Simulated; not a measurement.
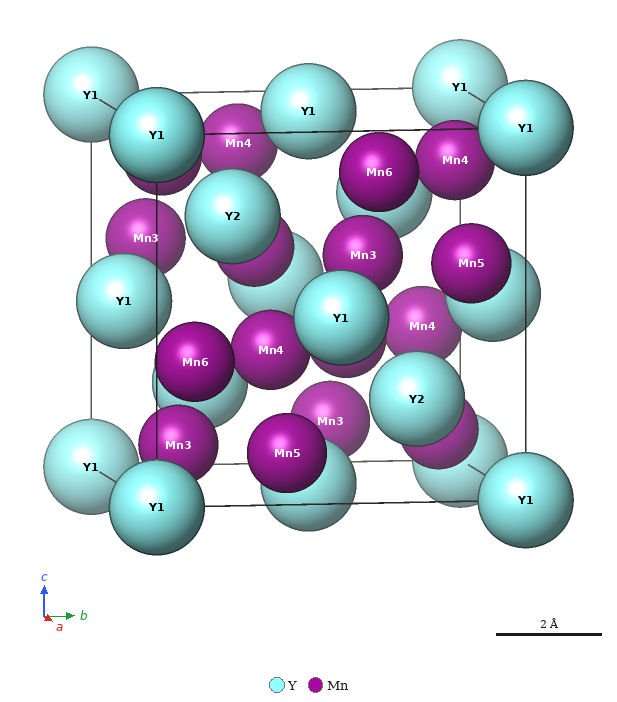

The structure as given in the input (spheres-only view of the cell 4 times as large as that of the calculation, set on its symmetry axes, seen slightly off an axis; atoms are numbered from 1 in the order of the input). An atom can appear more than once, as a periodic image.

## Run report: YMn₂, single-point calculation

System: YMn₂ (Fd-3m, 6 atoms in the cell).
Method: DFT PBE, scalar-relativistic, plane waves, PAW, spin-polarised.

The structure derives from an entry of the Crystallography Open Database. It belongs to a series of runs on one base structure; here: volume × 0.97. Figures and captions count atoms from 1; the log counts them from 0 in places.

### Input
```yaml
crystal:
  lattice:
    - [0.0, 3.5768086741, 3.5768086741]
    - [3.5768086741, 0.0, 3.5768086741]
    - [3.5768086741, 3.5768086741, 0.0]
  atoms:
    - { symbol: "Y", position: [0.0, 0.0, 0.0] }
    - { symbol: "Y", position: [0.25, 0.25, 0.25] }
    - { symbol: Mn, position: [0.625, 0.625, 0.625], spin: -0.51 }
    - { symbol: Mn, position: [0.125, 0.625, 0.625], spin: -0.51 }
    - { symbol: Mn, position: [0.625, 0.625, 0.125], spin: -0.51 }
    - { symbol: Mn, position: [0.625, 0.125, 0.625], spin: -0.51 }
basis:
  ecutwfc: 420
kpoints:
  mp_grid: { grid: [8, 8, 8] }
hamiltonian:
  xc: pbe
scf:
  occupations: { method: gaussian, width: 0.1 }
output:
  forces: true
  stress: true
  eigenvalues: true
  populations: true
magnetization:
  spin_polarized: true
```

Command:
```bash
dft run input.yaml --threads 1 --pin off --max-ram 2560MiB --backend cpu --events-out ev --progress --plain --runs-dir out
```

### What the program printed
```
Engine: dft, aarch64-unknown-linux-gnu
Pseudopotentials: kind: paw
Pseudopotential: Y, paw, valence charge 11, recommended cutoff 420 eV (normal), Y.paw
Pseudopotential: Mn, paw, valence charge 15, recommended cutoff 420 eV (normal), Mn.paw
Functional definition: PBE
  parameter kappa = 0.804
  parameter beta = 0.06672455060314922
  exchange = pbe_x(kappa = kappa, mu = beta*pi^2/3)
  correlation = pbe_c(beta = beta)
Crystal: 6 atoms, lattice volume = 91.520 Å³
Basis set: ecut = 420 eV, 1807 PW (Γ), exchange–correlation on 72×72×72 points (8 copies of the dense FFT grid, shifted against one another)
Bands: 51, of which v1, the nominal top of the filled ones, is band 41 counted from 1 (40 counted from 0)
Symmetry: 48 space group operations
Space group: Fd-3m (ITA 227), of the structure as read, at distance tolerance 4.5e-5 Å
Magnetic group: BNS 227.128 (UNI 1630), of the structure as read, at distance tolerance 4.5e-5 Å
k-points: 29 of 512
Non-local potential: Y, projectors of the file, l = 0: 3, l = 1: 2, l = 2: 2, l = 3: 1
Non-local potential: Mn, projectors of the file, l = 0: 3, l = 1: 2, l = 2: 3, l = 3: 1
PAW form: soft (Blöchl's): semilocal exchange-correlation on the pseudo side does not see the compensation charge
PAW one-centre angular grid: Y, 590 points (default); XC on 64 Gauss nodes
PAW one-centre angular grid: Mn, 590 points (default); XC on 64 Gauss nodes
Initial density: superposition of atomic densities (chi_scale 0.1, normalization cell)
Starting moments: Σ|m| = 2.04 μB on 4 of 6 sites
Initial wavefunctions: pseudopotential atomic-orbital guess
Functional: x = pbe(κ = 0.804, μ = 0.2195149727645171), c = pbe(β = 0.06672455060314922)
SCF iter   1: F=—  HF=-23293.893360 eV  |F-HF|=—  |Δ(HF+E_count)|=         —  Δρ=8.09e-2 (↑3.53e-2 ↓8.09e-2)  dr2=8.54e0  dr2_m=6.03e-1  M=-0.341 μB ∫|m|=0.641 μB  β_m=0.30  ethr=3.10e-3  ⟨swp⟩=5.4  Hψ=9748  notcnv=0
Mixer restart at iter 1: flushing history
preconditioner: auto → Kerker (q_TF=auto, 2.679 Å⁻¹)  [metal: Δε(μ)=0.010 eV  Ē_g=8.538 eV  σ=0.100 eV  W_gap=0.06  n_scr=26 (ndim 8)  ℏωp=26.3 eV  f_vac=0.000  D(μ)=5.70/eV (n_scr^D=58)]
spin=Collinear: Kerker preconditioning applied to the charge; magnetization (m = ρ↑ − ρ↓) channel mixes plain (no charge-response kernel on spin).
SCF iter   2: F=—  HF=-23288.924133 eV  |F-HF|=—  |Δ(HF+E_count)|=    4.97e0  Δρ=2.22e-2 (↑1.75e-2 ↓2.22e-2)  dr2=1.17e0  dr2_m=1.14e-1  M=-0.749 μB ∫|m|=0.961 μB  β_m=0.33  ethr=3.10e-3  ⟨swp⟩=2.6  Hψ=5424  notcnv=0  defer=176
SCF iter   3: F=—  HF=-23289.724544 eV  |F-HF|=—  |Δ(HF+E_count)|=   8.00e-1  Δρ=1.50e-2 (↑1.50e-2 ↓1.18e-2)  dr2=1.18e0  dr2_m=2.23e-2  M=-0.892 μB ∫|m|=1.099 μB  β_m=0.67  ethr=1.43e-3  ⟨swp⟩=2.0  Hψ=3302  notcnv=0  defer=179
SCF iter   4: F=—  HF=-23291.756185 eV  |F-HF|=—  |Δ(HF+E_count)|=    2.03e0  Δρ=1.85e-2 (↑4.61e-3 ↓1.85e-2)  dr2=7.67e-1  dr2_m=6.13e-2  M=-1.399 μB ∫|m|=1.613 μB  β_m=0.83  ethr=1.43e-3  ⟨swp⟩=3.1  Hψ=4605  notcnv=0  defer=173
SCF iter   5: F=—  HF=-23291.724862 eV  |F-HF|=—  |Δ(HF+E_count)|=   3.13e-2  Δρ=5.89e-3 (↑5.89e-3 ↓5.62e-3)  dr2=9.81e-2  dr2_m=2.63e-4  M=-1.534 μB ∫|m|=1.862 μB  β_m=0.92  ethr=9.36e-4  ⟨swp⟩=2.4  Hψ=4682  notcnv=0  defer=156
SCF iter   6: F=—  HF=-23291.722112 eV  |F-HF|=—  |Δ(HF+E_count)|=   2.75e-3  Δρ=1.55e-3 (↑1.55e-3 ↓3.97e-4)  dr2=3.11e-3  dr2_m=3.56e-4  M=-1.554 μB ∫|m|=1.929 μB  β_m=0.96  ethr=1.20e-4  ⟨swp⟩=2.1  Hψ=4260  notcnv=0  defer=154
SCF iter   7: F=—  HF=-23291.722290 eV  |F-HF|=—  |Δ(HF+E_count)|=   1.78e-4  Δρ=1.15e-3 (↑2.00e-4 ↓1.15e-3)  dr2=1.42e-3  dr2_m=2.19e-4  M=-1.561 μB ∫|m|=1.960 μB  β_m=0.98  ethr=3.80e-6  ⟨swp⟩=2.2  Hψ=4259  notcnv=0  defer=154
SCF iter   8: F=—  HF=-23291.722466 eV  |F-HF|=—  |Δ(HF+E_count)|=   1.76e-4  Δρ=6.37e-4 (↑7.88e-5 ↓6.37e-4)  dr2=4.23e-4  dr2_m=8.18e-5  M=-1.567 μB ∫|m|=1.977 μB  β_m=0.99  ethr=1.73e-6  ⟨swp⟩=1.5  Hψ=3352  notcnv=0  defer=154
SCF iter   9: F=—  HF=-23291.722438 eV  |F-HF|=—  |Δ(HF+E_count)|=   2.78e-5  Δρ=1.69e-4 (↑2.55e-5 ↓1.69e-4)  dr2=3.57e-5  dr2_m=5.21e-6  M=-1.570 μB ∫|m|=1.988 μB  β_m=0.99  ethr=5.16e-7  ⟨swp⟩=1.5  Hψ=3378  notcnv=0  defer=154
SCF iter  10: F=—  HF=-23291.722435 eV  |F-HF|=—  |Δ(HF+E_count)|=   3.08e-6  Δρ=2.43e-5 (↑7.06e-6 ↓2.43e-5)  dr2=9.52e-7  dr2_m=7.06e-8  M=-1.571 μB ∫|m|=1.991 μB  β_m=0.99  ethr=4.36e-8  ⟨swp⟩=1.7  Hψ=3423  notcnv=0  defer=154
SCF iter  11: F=—  HF=-23291.722435 eV  |F-HF|=—  |Δ(HF+E_count)|=   1.96e-8  Δρ=1.29e-6 (↑1.17e-6 ↓1.29e-6)  dr2=2.84e-9  dr2_m=2.54e-10  M=-1.571 μB ∫|m|=1.991 μB  β_m=0.99  ethr=1.16e-9  ⟨swp⟩=2.0  Hψ=3847  notcnv=0  defer=154
SCF iter  12: F=-23291.722435 eV  HF=-23291.722435 eV  |F-HF|=2.22e-9  |Δ(HF+E_count)|=  3.97e-10  Δρ=1.18e-6 (↑6.40e-7 ↓1.18e-6)  dr2=2.41e-9  dr2_m=1.01e-10  M=-1.571 μB ∫|m|=1.991 μB  ethr=3.47e-12  ⟨swp⟩=7.2  Hψ=9936  notcnv=0
SCF 1 converged in 12 iterations: F = -23291.722435 eV  dr2 = 2.41e-9
  greatest PAW one-centre occupation: 1.000 electrons in one spin orbital (limit 2), on the Mn atom at site 5 (counted from 0), in its partial waves of l = 0
```

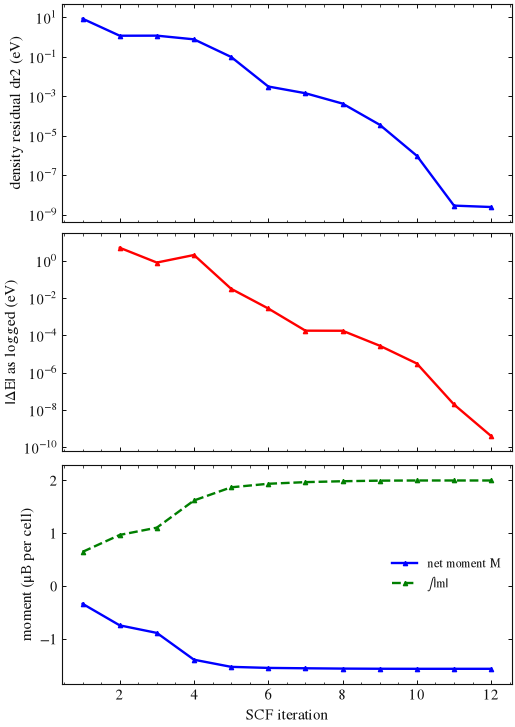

Convergence of the self-consistent field: density residual dr2, size of the energy change and magnetic moment against the SCF iteration. The residual falls almost steadily, with no more than small rises. The net moment goes from −0.3 to −1.6 μB per cell.

```
SCF converged after 12 iterations
Magnetization: -1.5709 μB (40.2145 up, 41.7855 down)
Absolute magnetization: 1.9913 μB (∫|ρ↑−ρ↓|, with the PAW one-centre terms)
Spin contamination: 0.0549 ħ² per cell (⟨S²⟩ above its minimum at these occupations)
Per-site moments (μB) at R_I (Å): [(0.05308950371132906, 1.2233648953843235), (0.053089503711328694, 1.2233648953843232), (-0.4368345176384136, 1.0432890882409767), (-0.43683451763841374, 1.0432890882409767), (-0.43683451763841374, 1.0432890882409767), (-0.4368345176384138, 1.0432890882409767)]
Free energy (F): -23291.722435 eV
Harris-Foulkes:  -23291.722435 eV  (|F-HF|=2.22e-9)
Internal energy: -23291.681048 eV  (E = F + TS)
E sigma→0 (E₀):  -23291.701742 eV
Entropy (-TS):   -0.041387 eV (-6.898 meV/atom)
Fermi energy:    16.174075 eV
--- Per-component energies (eV) ---
  E_band       = -929.911468
  E_kinetic    = 1850.552478
  E_local      = -9006.191818  (includes V_loc(G=0)·N_el)
  E_nonlocal   = 1053.494259
  E_hartree    = 3726.050489
  E_xc         = -811.154117
  E_vxc        = -993.442539  (∫ρ·V_xc dr)
  E_paw        = -10840.767302  (= ΣΔE_a)
  E_vpaw       = -1286.419909  (= ΣTr[D̂ρ^β])
  E_aug_tail   = -0.000031  (compensation charges beyond the density's cutoff)
  E_ewald      = -9263.665006
  E_smearing   = -0.041387  (= −TS)
  E_closure    = -0.000000  (closes the sum)
  Σ components = -23291.722435   (vs F -23291.722435, Δ=0.00e0)
--- Forces (eV/Å), atoms counted from 1 ---
  atom   1  Y      0.00000000    -0.00000000     0.00000000
  atom   2  Y     -0.00000000    -0.00000000    -0.00000000
  atom   3  Mn     0.00000000    -0.00000000     0.00000000
  atom   4  Mn     0.00000000    -0.00000000    -0.00000000
  atom   5  Mn     0.00000000    -0.00000000    -0.00000000
  atom   6  Mn     0.00000000    -0.00000000     0.00000000
  max |Σ_I F_I| component: 8.96e-18 eV/Å
--- Stress (GPa, compression-positive) ---
        4.442101      -0.000000       0.000000
        0.000000       4.442101      -0.000000
        0.000000      -0.000000       4.442101
  P = ⅓ Tr σ = 4.4421 GPa (44.421 kbar)
--- Band table (eV; the first three rows and the last of 58) ---
  k-point 0 ↑: bands = ["-62.5264", "-62.4452", "-62.4452", "-62.4452", "-31.6902", "-31.3674", "-31.3674", "-31.3674", "-31.2423", "-31.2423", "-31.0887", "-31.0887", "-31.0887", "-31.0591", "-31.0591", "-31.0591", "-25.1403", "-24.8856", "-5.5020", "-5.5020", "-5.5020", "-4.9308", "-4.9308", "-4.9308", "9.6359", "12.8681", "13.2367", "13.2367", "13.2367", "14.5674", "14.5674", "14.6247", "14.6247", "14.6247", "15.7186", "15.7186", "16.7052", "16.7052", "16.7052", "16.7513", "16.7513", "16.7513", "16.8457", "16.8457", "16.8887", "16.8887", "16.8887", "17.7692", "18.2427", "18.2427", "18.2427"]
  k-point 1 ↑: bands = ["-62.5242", "-62.4475", "-62.4452", "-62.4452", "-31.6774", "-31.3662", "-31.3620", "-31.3620", "-31.2394", "-31.2394", "-31.1036", "-31.0915", "-31.0915", "-31.0648", "-31.0648", "-31.0591", "-25.1326", "-24.8929", "-5.5118", "-5.5118", "-5.5008", "-4.9364", "-4.9196", "-4.9196", "9.8199", "12.9274", "13.2546", "13.2546", "13.2981", "14.4724", "14.5862", "14.5862", "14.6159", "14.6159", "15.7495", "15.7495", "16.3237", "16.3698", "16.3698", "16.7775", "16.7889", "16.7889", "16.8765", "16.9184", "16.9184", "17.1168", "17.1168", "17.3504", "18.2427", "18.3214", "18.3214"]
  k-point 2 ↑: bands = ["-62.5180", "-62.4537", "-62.4452", "-62.4452", "-31.6442", "-31.3619", "-31.3486", "-31.3486", "-31.2292", "-31.2292", "-31.1436", "-31.1065", "-31.1065", "-31.0739", "-31.0739", "-31.0591", "-25.1120", "-24.9128", "-5.5340", "-5.5340", "-5.5064", "-4.9406", "-4.8943", "-4.8943", "10.3357", "12.9664", "13.3114", "13.3114", "13.5280", "14.1115", "14.5963", "14.5963", "14.7121", "14.7121", "15.6390", "15.6390", "15.6909", "15.9995", "15.9995", "16.1577", "16.8336", "16.8336", "16.8473", "16.9874", "16.9874", "17.3065", "17.5241", "17.5241", "18.2426", "18.3834", "18.3834"]
  k-point 28 ↓: bands = ["-62.9788", "-62.9788", "-62.9388", "-62.9388", "-31.9410", "-31.9410", "-31.7598", "-31.7598", "-31.6993", "-31.6993", "-31.6697", "-31.6697", "-31.5977", "-31.5977", "-31.5904", "-31.5904", "-24.9800", "-24.9800", "-5.6054", "-5.6054", "-5.1798", "-5.1798", "-4.7453", "-4.7453", "12.3390", "12.3390", "13.4300", "13.4300", "14.0351", "14.0351", "14.0380", "14.0380", "14.4843", "14.4843", "14.6599", "14.6599", "15.2046", "15.2046", "15.2259", "15.2259", "15.7824", "15.7824", "16.0395", "16.0395", "16.8395", "16.8395", "17.4564", "17.4564", "18.8804", "18.8804", "18.9851"]
--- Löwdin populations: 6 sites ---
  site symbol       q [e]    m [muB]
     0      Y     11.1370     0.1235
     1      Y     11.1370     0.1235
     2     Mn     14.7657    -0.4633
     3     Mn     14.7657    -0.4633
     4     Mn     14.7657    -0.4633
     5     Mn     14.7657    -0.4633
  spilling = 0.008091 (of n_electrons = 82.000000)
```

### File populations.tsv
```
# site	symbol	l	j	q_up	q_dn
# orbitals = lowdin
# n_electrons = 82.000000
# spilling = 0.008091
0	Y	0_4S	-	0.970722	0.970595
0	Y	0_5S	-	0.368599	0.346841
0	Y	1_4P	-	2.976185	2.976208
0	Y	2_4D	-	1.314700	1.213107
1	Y	0_4S	-	0.970722	0.970595
1	Y	0_5S	-	0.368599	0.346841
1	Y	1_4P	-	2.976185	2.976208
1	Y	2_4D	-	1.314700	1.213107
2	Mn	0_3S	-	0.998333	0.998294
2	Mn	0_4S	-	0.390244	0.389557
2	Mn	1_3P	-	2.995529	2.995228
2	Mn	2_3D	-	2.767050	3.231422
3	Mn	0_3S	-	0.998333	0.998294
3	Mn	0_4S	-	0.390244	0.389557
3	Mn	1_3P	-	2.995529	2.995228
3	Mn	2_3D	-	2.767050	3.231422
4	Mn	0_3S	-	0.998333	0.998294
4	Mn	0_4S	-	0.390244	0.389557
4	Mn	1_3P	-	2.995529	2.995228
4	Mn	2_3D	-	2.767050	3.231422
5	Mn	0_3S	-	0.998333	0.998294
5	Mn	0_4S	-	0.390244	0.389557
5	Mn	1_3P	-	2.995529	2.995228
5	Mn	2_3D	-	2.767050	3.231422
```

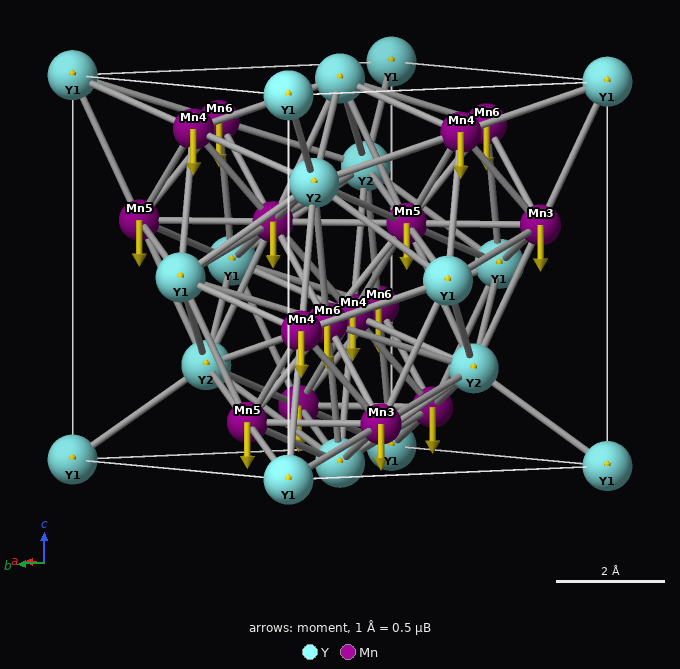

Magnetic moments of the sites as yellow arrows (ball-and-stick view of the cell 4 times as large as that of the calculation, set on its symmetry axes, seen at an oblique angle; atoms are numbered from 1 in the order of the input); small moments hardly show. The run is collinear, so the axis drawn is arbitrary. Site moments: all 4 Mn atoms (−0.44 μB); Y1, Y2 (0.05 μB). They are counted near the atoms and needn't add up to the moment of the cell.

### Summary

```csv
quantity,value
outcome,converged
space group (tolerance 0.01 Å),Fd-3m (227)
electrons treated,82
free energy,−23291.7224 eV
Fermi energy,16.174 eV
gap on the k-point mesh,none (metallic)
net moment of the cell,−1.57 μB
integrated absolute moment,1.99 μB
pressure,4.44 GPa
largest force (length of the vector),under 0.001 eV/Å
hardware,"1 thread of Arm Neoverse V1, 24 GiB of memory available, shared host"
wall time,34 s
peak memory,0.52 GiB
```
